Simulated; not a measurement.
**EuNi2As2: parallel and opposed starts**

Does EuNi2As2 prefer parallel or opposed moments?

Method: PBEsol with U = 6 eV on Eu f; plane-wave spin-polarised DFT, collinear, default PAW files, self-consistent single point.

**Measured values to reproduce.**

For EuNi2As2, tetragonal ThCr2Si2 type (Bi-flux-grown single crystal, 2 K), “Spiral magnetic ordering of the Eu moments in EuNi2As2” (2018, arxiv:1811.07343) gives, by single-crystal neutron diffraction: moment (ordered Eu moment, in the ab plane) 6.75 ± 0.06 μB [refined with spiral model; absorption correction was difficult for the irregularly shaped …].

## (1) The starting structure

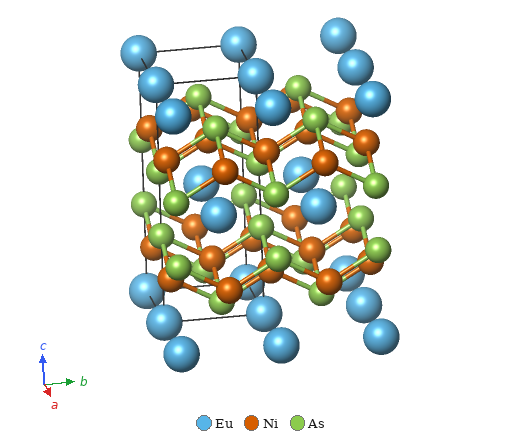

The starting structure, seen slightly off an axis (europium blue, nickel orange, arsenic green). 2×2×1 cells are drawn. This picture shows the conventional cell, with its axes. Some periodic images of atoms are drawn too.

## (2) Start 1: ferro +++

The first start has every moment pointing the same way.

input.yaml

```yaml
crystal:
  lattice:
    - [-2.0437191904, 2.0437191904, 5.0633895075]
    - [2.0437191904, -2.0437191904, 5.0633895075]
    - [2.0437191904, 2.0437191904, -5.0633895075]
  atoms:
    - { symbol: Eu, position: [0.0, 0.0, 0.0], spin: 7.0 }
    - { symbol: Ni, position: [0.75, 0.25, 0.5], spin: 1.0 }
    - { symbol: Ni, position: [0.25, 0.75, 0.5], spin: 1.0 }
    - { symbol: As, position: [0.63540339, 0.63540339, 0.0] }
    - { symbol: As, position: [0.36459661, 0.36459661, 0.0] }
magnetization:
  spin_polarized: true
kpoints:
  mp_grid: { grid: [16, 16, 16] }
hamiltonian:
  xc: pbesol
  hubbard:
    sites: [{ species: Eu, l: f, u_eff: 6.0 }]
    projectors: ortho-atomic
scf:
  occupations: { method: fermi_dirac, width: 0.05 }
  lower_state_search: "off"
checkpoint:
  write: ground.run
  compress: false
  write_wavefunctions: false
  write_every: 100000
```

Run with:

```bash
> dft run input.yaml --threads 4 --pin off --max-ram 8192MiB --backend cpu --events-out ev --progress --plain --runs-dir out
```

Numbers of over 12 decimals in the logs are rounded to 6 here.

Log:

```text
basis.fft_grid_basis auto: the FFT boxes are laid along the combinations [[1, 0, 1], [0, 1, 1], [0, 0, 1]] of the cell's own vectors, 4.087, 4.087 and 5.830 Å long. The dense box has 30×30×40 points. Along the cell's own vectors, as sized, it would have 40×40×40, 1.78 times as many. Of the 16 symmetry operations that the crystal satisfies within crystal.symmetry.tolerance (time reversal apart; of a slab, those that k [...]
Engine: dft, aarch64-unknown-linux-gnu
Pseudopotentials: kind: paw
Pseudopotential: Eu, paw, valence charge 17, recommended cutoff 420 eV (normal), Eu.paw
Pseudopotential: Ni, paw, valence charge 18, recommended cutoff 420 eV (normal), Ni.paw
Pseudopotential: As, paw, valence charge 15, recommended cutoff 420 eV (normal), As.paw
Functional definition: PBEsol
  exchange = pbesol_x
  correlation = pbesol_c
Crystal: 5 atoms, lattice volume = 84.595 Å³
Basis set: ecut = 420 eV, 1677 PW (Γ), FFT grids on a1+a3, a2+a3, a3
Bands: 56, of which v1, the nominal top of the filled ones, is band 42 counted from 1 (41 counted from 0)
Symmetry: 16 space group operations
Space group: I4/mmm (ITA 139), of the structure as read, at distance tolerance 4.4e-5 Å
Magnetic group: BNS 139.531 (UNI 1191), of the structure as read, at distance tolerance 4.4e-5 Å
k-points: 349 of 4096
Non-local potential: Eu, projectors of the file, l = 0: 3, l = 1: 2, l = 2: 2, l = 3: 3
Non-local potential: Ni, projectors of the file, l = 0: 3, l = 1: 2, l = 2: 3, l = 3: 1
Non-local potential: As, projectors of the file, l = 0: 2, l = 1: 2, l = 2: 3, l = 3: 1
PAW form: soft (Blöchl's): semilocal exchange-correlation on the pseudo side does not see the compensation charge
PAW frozen core: Eu, regenerated for the run's functional, and the local potential with it (the file was generated under x = pbe(κ = 0.804, μ = 0.219515), c = pbe(β = 0.066725))
PAW frozen core: Ni, regenerated for the run's functional, and the local potential with it (the file was generated under x = pbe(κ = 0.804, μ = 0.219515), c = pbe(β = 0.066725))
PAW frozen core: As, regenerated for the run's functional, and the local potential with it (the file was generated under x = pbe(κ = 0.804, μ = 0.219515), c = pbe(β = 0.066725))
PAW one-centre angular grid: Eu, 590 points (default); XC on 64 Gauss nodes
PAW one-centre angular grid: Ni, 590 points (default); XC on 64 Gauss nodes
PAW one-centre angular grid: As, 590 points (default); XC on 64 Gauss nodes
Initial density: superposition of atomic densities (chi_scale 0.1, normalization cell)
Starting moments: Σ|m| = 9 μB on 3 of 5 sites
Initial wavefunctions: pseudopotential atomic-orbital guess
Functional: x = pbesol(κ = 0.804, μ = 0.123457), c = pbesol(β = 0.046)
SCF iter   1: F=—  HF=-29902.922481 eV  |F-HF|=—  |Δ(HF+E_count)|=         —  Δρ=2.22e-1 (↑2.22e-1 ↓2.01e-1)  dr2=1.28e1  dr2_m=3.16e1  M=7.623 μB ∫|m|=7.725 μB  β_m=0.30  ethr=3.10e-3  ⟨swp⟩=6.2  Hψ=133915  notcnv=0  defer=39
preconditioner: auto → Kerker (q_TF=auto, 2.720 Å⁻¹)  [metal: Δε(μ)=0.003 eV  Ē_g=10.913 eV  σ=0.050 eV  W_gap=0.01  n_scr=32 (ndim 8)  ℏωp=27.1 eV  f_vac=0.000  D(μ)=2.13/eV (n_scr^D=10)]
spin=Collinear: Kerker preconditioning applied to the charge; magnetization (m = ρ↑ − ρ↓) channel mixes plain (no charge-response kernel on spin).
SCF iter   2: F=—  HF=-29903.071907 eV  |F-HF|=—  |Δ(HF+E_count)|=   1.49e-1  Δρ=1.57e-1 (↑1.57e-1 ↓1.21e-1)  dr2=1.53e0  dr2_m=1.48e1  M=7.722 μB ∫|m|=7.849 μB  β_m=0.30  ethr=3.10e-3  ⟨swp⟩=3.1  Hψ=83118  notcnv=0  defer=3982
SCF iter   3: F=—  HF=-29903.475820 eV  |F-HF|=—  |Δ(HF+E_count)|=   4.04e-1  Δρ=1.04e-1 (↑1.04e-1 ↓9.35e-2)  dr2=1.52e0  dr2_m=7.38e0  M=7.491 μB ∫|m|=7.614 μB  β_m=0.30  ethr=1.84e-3  ⟨swp⟩=2.5  Hψ=60664  notcnv=0  defer=3982
SCF iter   4: F=—  HF=-29903.516403 eV  |F-HF|=—  |Δ(HF+E_count)|=   4.06e-2  Δρ=6.64e-2 (↑6.19e-2 ↓6.64e-2)  dr2=1.37e-1  dr2_m=3.16e0  M=7.411 μB ∫|m|=7.534 μB  β_m=0.30  ethr=1.83e-3  ⟨swp⟩=3.4  Hψ=66200  notcnv=0  defer=3972
SCF iter   5: F=—  HF=-29903.802359 eV  |F-HF|=—  |Δ(HF+E_count)|=   2.86e-1  Δρ=6.23e-2 (↑6.23e-2 ↓4.76e-2)  dr2=2.66e-1  dr2_m=2.32e0  M=7.404 μB ∫|m|=7.525 μB  β_m=0.30  ethr=1.65e-4  ⟨swp⟩=3.2  Hψ=88031  notcnv=0  defer=3977
SCF iter   6: F=—  HF=-29903.739014 eV  |F-HF|=—  |Δ(HF+E_count)|=   6.33e-2  Δρ=3.50e-2 (↑3.50e-2 ↓3.39e-2)  dr2=5.83e-2  dr2_m=9.04e-1  M=7.319 μB ∫|m|=7.437 μB  β_m=0.30  ethr=1.65e-4  ⟨swp⟩=3.6  Hψ=75239  notcnv=0  defer=3983
SCF iter   7: F=—  HF=-29903.773480 eV  |F-HF|=—  |Δ(HF+E_count)|=   3.45e-2  Δρ=2.72e-2 (↑2.38e-2 ↓2.72e-2)  dr2=3.02e-2  dr2_m=4.98e-1  M=7.242 μB ∫|m|=7.357 μB  β_m=0.30  ethr=7.03e-5  ⟨swp⟩=2.5  Hψ=67282  notcnv=0  defer=3951
SCF iter   8: F=—  HF=-29903.793918 eV  |F-HF|=—  |Δ(HF+E_count)|=   2.04e-2  Δρ=1.94e-2 (↑1.83e-2 ↓1.94e-2)  dr2=4.09e-3  dr2_m=2.75e-1  M=7.210 μB ∫|m|=7.323 μB  β_m=0.30  ethr=3.64e-5  ⟨swp⟩=2.3  Hψ=51450  notcnv=0  defer=3752
Mixer restart at iter 8: flushing history
spin-set hold released at iteration 8 (site moments contracting): the magnetisation degrees of freedom join the quasi-Newton model from the next iteration; the mixer history was flushed
SCF iter   9: F=—  HF=-29903.807227 eV  |F-HF|=—  |Δ(HF+E_count)|=   1.33e-2  Δρ=1.42e-2 (↑1.40e-2 ↓1.42e-2)  dr2=1.20e-3  dr2_m=1.54e-1  M=7.179 μB ∫|m|=7.289 μB  β_m=0.65  ethr=4.93e-6  ⟨swp⟩=2.0  Hψ=63334  notcnv=0  defer=3751
SCF iter  10: F=—  HF=-29903.829175 eV  |F-HF|=—  |Δ(HF+E_count)|=   2.19e-2  Δρ=5.95e-3 (↑2.00e-3 ↓5.95e-3)  dr2=3.32e-2  dr2_m=5.21e-3  M=7.058 μB ∫|m|=7.157 μB  β_m=0.67  ethr=1.45e-6  ⟨swp⟩=2.5  Hψ=78923  notcnv=0  defer=3748
SCF iter  11: F=—  HF=-29903.826424 eV  |F-HF|=—  |Δ(HF+E_count)|=   2.75e-3  Δρ=3.63e-3 (↑3.63e-3 ↓6.04e-4)  dr2=7.10e-3  dr2_m=2.73e-3  M=7.061 μB ∫|m|=7.160 μB  β_m=0.84  ethr=1.45e-6  ⟨swp⟩=3.0  Hψ=76854  notcnv=0  defer=3745
SCF iter  12: F=—  HF=-29903.826856 eV  |F-HF|=—  |Δ(HF+E_count)|=   4.33e-4  Δρ=1.79e-3 (↑1.79e-3 ↓2.17e-4)  dr2=2.25e-3  dr2_m=6.16e-4  M=7.044 μB ∫|m|=7.143 μB  β_m=0.69  ethr=1.45e-6  ⟨swp⟩=2.1  Hψ=65353  notcnv=0  defer=3745
SCF iter  13: F=—  HF=-29903.826249 eV  |F-HF|=—  |Δ(HF+E_count)|=   6.07e-4  Δρ=6.86e-4 (↑6.86e-4 ↓1.99e-4)  dr2=3.76e-4  dr2_m=7.10e-5  M=7.030 μB ∫|m|=7.137 μB  β_m=0.63  ethr=1.45e-6  ⟨swp⟩=2.1  Hψ=62767  notcnv=0  defer=3745
SCF iter  14: F=—  HF=-29903.826187 eV  |F-HF|=—  |Δ(HF+E_count)|=   6.12e-5  Δρ=7.81e-5 (↑7.81e-5 ↓5.90e-5)  dr2=5.98e-6  dr2_m=2.08e-6  M=7.028 μB ∫|m|=7.140 μB  β_m=0.74  ethr=4.53e-7  ⟨swp⟩=2.0  Hψ=49344  notcnv=0  defer=3746
SCF iter  15: F=—  HF=-29903.826196 eV  |F-HF|=—  |Δ(HF+E_count)|=   8.43e-6  Δρ=8.06e-5 (↑7.18e-5 ↓8.06e-5)  dr2=1.48e-5  dr2_m=1.52e-7  M=7.027 μB ∫|m|=7.140 μB  β_m=0.74  ethr=7.20e-9  ⟨swp⟩=2.1  Hψ=62174  notcnv=0  defer=3746
SCF iter  16: F=—  HF=-29903.826195 eV  |F-HF|=—  |Δ(HF+E_count)|=   1.22e-6  Δρ=2.32e-5 (↑1.79e-5 ↓2.32e-5)  dr2=1.26e-6  dr2_m=7.86e-9  M=7.027 μB ∫|m|=7.140 μB  β_m=0.61  ethr=7.20e-9  ⟨swp⟩=2.4  Hψ=51064  notcnv=0  defer=3746
SCF iter  17: F=-29903.826194 eV  HF=-29903.826194 eV  |F-HF|=1.77e-8  |Δ(HF+E_count)|=   1.30e-7  Δρ=2.35e-6 (↑1.96e-6 ↓2.35e-6)  dr2=3.61e-8  dr2_m=8.52e-10  M=7.027 μB ∫|m|=7.140 μB  ethr=1.20e-10  ⟨swp⟩=10.0  Hψ=175724  notcnv=0
SCF 1 converged in 17 iterations: F = -29903.826194 eV  dr2 = 3.61e-8
  greatest PAW one-centre occupation: 1.001 electrons in one spin orbital (limit 2), on the Ni atom at site 2 (counted from 0), in its partial waves of l = 1
SCF converged after 17 iterations
Magnetization: 7.0275 μB (45.0137 up, 37.9863 down)
Absolute magnetization: 7.1415 μB (∫|ρ↑−ρ↓|, with the PAW one-centre terms)
Spin contamination: 0.0749 ħ² per cell (⟨S²⟩ above its minimum at these occupations)
Per-site moments (μB) at R_I (Å): [(6.886708, 1.319598), (-0.00546198, 0.969466), (-0.00546198, 0.969466), (-0.014423, 0.969466), (-0.014423, 0.969466)]
Free energy (F): -29903.826194 eV
Harris-Foulkes:  -29903.826194 eV  (|F-HF|=1.77e-8)
Internal energy: -29903.804308 eV  (E = F + TS)
E sigma→0 (E₀):  -29903.815251 eV
Entropy (-TS):   -0.021886 eV (-4.377 meV/atom)
Fermi energy:    14.844074 eV
--- Per-component energies (eV) ---
  E_band       = -970.286261
  E_kinetic    = 1132.836345
  E_local      = -13362.497215  (includes V_loc(G=0)·N_el)
  E_nonlocal   = 428.859373
  E_hartree    = 6133.094552
  E_xc         = -504.346820
  E_vxc        = -582.492371  (∫ρ·V_xc dr)
  E_hubbard    = 0.285150  (on-site DFT+U / exact-exchange correction)
  E_vhub       = -20.217517  (the Hubbard potential's part of the band-sum identity)
  E_paw        = -13077.355659  (= ΣΔE_a)
  E_vpaw       = -832.958152  (= ΣTr[D̂ρ^β])
  E_aug_tail   = 0.000915  (compensation charges beyond the density's cutoff)
  E_ewald      = -10657.595215
  E_core_change = 2.914266  (= ΣΔE_core)
  E_smearing   = -0.021886  (= −TS)
  E_closure    = 0.000000  (closes the sum)
  Σ components = -29903.826194   (vs F -29903.826194, Δ=0.00e0)
Occupation matrices written to <dir>
```

Wall time 80 s (4 threads of Arm Neoverse V2, shared host); peak memory 2.5 GiB.

Site moment by atom:

```tsv
atom	site moment (μB)
Eu1	6.89
Ni2	-0.01
Ni3	-0.01
As4	-0.01
As5	-0.01
```

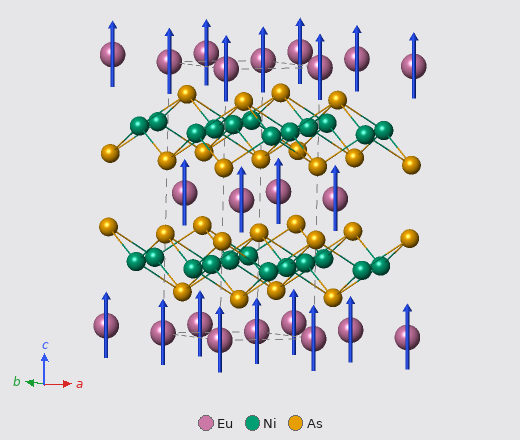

Site moment as arrows, the longest 6.89 μB. Up and down stand for the sign. Arrows give size and sign along the axis of quantisation, drawn up and down the page. 2×2×1 conventional cells are drawn. Some periodic images of atoms are drawn too.

The run ends ferromagnetic, with moments up to 6.89 μB; some typed moments fell under 0.15 μB.

## (3) Start 2: ferri ++−

Now an order with opposed moments, at the same cutoff and smearing.

input.yaml: that of step 2 with these lines changed.

```diff
@@ -8,3 +8,3 @@
     - { symbol: Ni, position: [0.75, 0.25, 0.5], spin: 1.0 }
-    - { symbol: Ni, position: [0.25, 0.75, 0.5], spin: 1.0 }
+    - { symbol: Ni, position: [0.25, 0.75, 0.5], spin: -1.0 }
     - { symbol: As, position: [0.63540339, 0.63540339, 0.0] }
```

Log:

```text
[...]
Crystal: 5 atoms, lattice volume = 84.595 Å³
Basis set: ecut = 420 eV, 1677 PW (Γ), FFT grids on a1+a3, a2+a3, a3
Bands: 56, of which v1, the nominal top of the filled ones, is band 42 counted from 1 (41 counted from 0)
Symmetry: 8 space group operations
[...]
k-points: 349 of 4096 (time reversal used)
[...]
Starting moments: Σ|m| = 9 μB on 3 of 5 sites
[...]
SCF iter   1: F=—  HF=-29902.965148 eV  |F-HF|=—  |Δ(HF+E_count)|=         —  Δρ=2.34e-1 (↑2.34e-1 ↓1.86e-1)  dr2=1.28e1  dr2_m=3.15e1  M=7.259 μB ∫|m|=7.747 μB  β_m=0.30  ethr=3.10e-3  ⟨swp⟩=6.2  Hψ=133537  notcnv=0  defer=80
[...]
SCF iter  19: F=-29903.826194 eV  HF=-29903.826194 eV  |F-HF|=1.02e-8  |Δ(HF+E_count)|=   6.51e-9  Δρ=1.51e-6 (↑1.51e-6 ↓1.38e-6)  dr2=1.55e-8  dr2_m=1.19e-10  M=7.028 μB ∫|m|=7.141 μB  ethr=8.04e-11  ⟨swp⟩=1.4  Hψ=99232  notcnv=0
SCF 1 converged in 19 iterations: F = -29903.826194 eV  dr2 = 1.55e-8
[...]
SCF converged after 19 iterations
an eigenvalue changed by more than its tolerance at an iteration that met the thresholds in force, so the SCF went on 1 time: the last check found none over its tolerance
Magnetization: 7.0275 μB (45.0138 up, 37.9862 down)
Absolute magnetization: 7.1415 μB (∫|ρ↑−ρ↓|, with the PAW one-centre terms)
[...]
Per-site moments (μB) at R_I (Å): [(6.886718, 1.319598), (-0.0054672, 0.969466), (-0.00546391, 0.969466), (-0.014426, 0.969466), (-0.014426, 0.969466)]
Free energy (F): -29903.826194 eV
[...]
Internal energy: -29903.804308 eV  (E = F + TS)
E sigma→0 (E₀):  -29903.815251 eV
Entropy (-TS):   -0.021886 eV (-4.377 meV/atom)
Fermi energy:    14.844075 eV
[...]
Occupation matrices written to <dir>
```

Run time: 2.9 min. Hardware: 4 threads; peak memory 2.6 GiB; 11 min of CPU time.

Site moment by atom:

```tsv
atom	site moment (μB)
Eu1	6.89
Ni2	-0.01
Ni3	-0.01
As4	-0.01
As5	-0.01
```

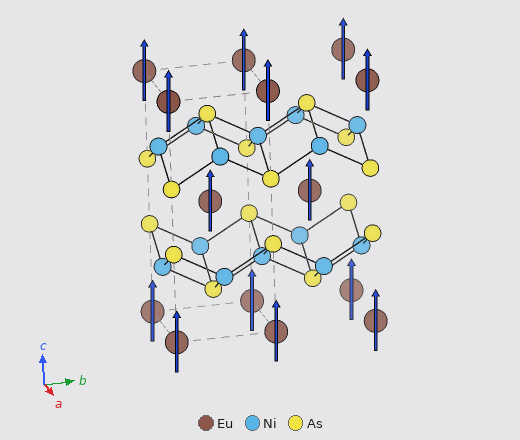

Site moment as arrows, the longest 6.89 μB. Up and down stand for the sign. Arrows give size and sign along the axis of quantisation, drawn up and down the page. 1×2×1 conventional cells are drawn. Some periodic images of atoms are drawn too.

The run ends ferromagnetic, with moments up to 6.89 μB; some typed moments fell under 0.15 μB.

## (4) Order 3, typed as antiferro q=(1/2,1/2,1/2) +−+−−+

Wavevectors q are in fractions of the reciprocal vectors of the first cell as typed.

This order needs a doubled cell of 10 atoms.

input.yaml, the sections that differ from step 3:

```yaml
crystal:
  lattice:
    - [-4.0874383808, 4.0874383808, 10.126779015]
    - [0.0, 0.0, 10.126779015]
    - [0.0, 4.0874383808, 0.0]
  atoms:
    - { symbol: Eu, position: [0.0, 0.0, 0.0], spin: 7.0 }
    - { symbol: Eu, position: [0.5, 0.0, 0.0], spin: -7.0 }
    - { symbol: Ni, position: [0.0, 0.25, 0.5], spin: 1.0 }
    - { symbol: Ni, position: [0.5, 0.25, 0.5], spin: -1.0 }
    - { symbol: Ni, position: [0.5, 0.75, 0.5], spin: -1.0 }
    - { symbol: Ni, position: [0.0, 0.75, 0.5], spin: 1.0 }
    - { symbol: As, position: [0.0, 0.63540339, 0.0] }
    - { symbol: As, position: [0.5, 0.63540339, 0.0] }
    - { symbol: As, position: [0.0, 0.36459661, 0.0] }
    - { symbol: As, position: [0.5, 0.36459661, 0.0] }
kpoints:
  mp_grid: { grid: [8, 16, 16] }
# magnetization, hamiltonian, scf, checkpoint: as in step 3
```

Log:

```text
[...]
Crystal: 10 atoms, lattice volume = 169.190 Å³
Basis set: ecut = 420 eV, 3297 PW (Γ), FFT grids on a1−a2−a3, a2, a3
Bands: 111, of which v1, the nominal top of the filled ones, is band 83 counted from 1 (82 counted from 0)
Symmetry: 8 space group operations
[...]
k-points: 365 of 2048
[...]
Starting moments: Σ|m| = 18 μB on 6 of 10 sites
[...]
Free energy (F): -59807.657629 eV
[...]
Internal energy: -59807.613374 eV  (E = F + TS)
E sigma→0 (E₀):  -59807.635501 eV
Entropy (-TS):   -0.044255 eV (-4.426 meV/atom)
Fermi energy:    14.842930 eV
[...]
Occupation matrices written to <dir>
[key lines of the parts left out:]
SCF converged after 18 iterations
Magnetization: 0.0000 μB (83.0000 up, 83.0000 down)
```

It took 3.7 min on 4 threads; peak memory 7.3 GiB.

Site moment by atom:

```tsv
atom	site moment (μB)
Eu1	6.89
Eu2	-6.89
Ni3	0.00
Ni4	0.00
Ni5	0.00
Ni6	0.00
As7	0.01
As8	-0.01
As9	0.01
As10	-0.01
```

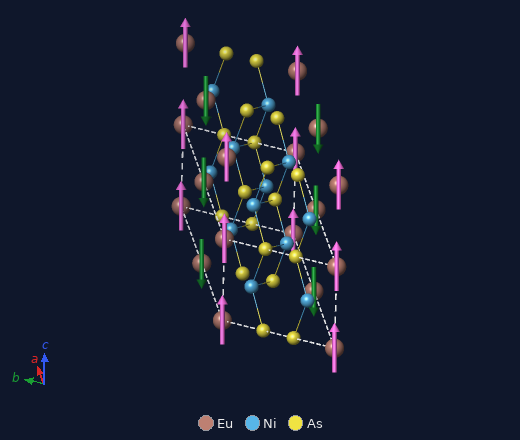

Site moment as arrows, the longest 6.89 μB. Up and down stand for the sign. Arrows give size and sign along the axis of quantisation, drawn up and down the page. The two directions have two colours. 1×1×2 cells are drawn. Some periodic images of atoms are drawn too.

The run ends antiferromagnetic, with moments up to 6.89 μB; some typed moments fell under 0.15 μB, 0.524 meV an atom below the first run in free energy.

[end of part 1 of 2]

[Logs and program files are shortened in this print: banners, set-up blocks, solver, clock and traceback lines can be left out without a mark of their own.]

[Logs are printed without paths, hosts, clocks, repeated set-up lines and the standing remarks that a program may print on its own settings, such as how far it seeks lower states.]

[Hosts, paths, dates, database ids (printed as entryN), source tags and the programs' standing remarks are cut or masked in the printed files.]

[Where a cell is said to come from a database of computed structures, the database is the Materials Project.]
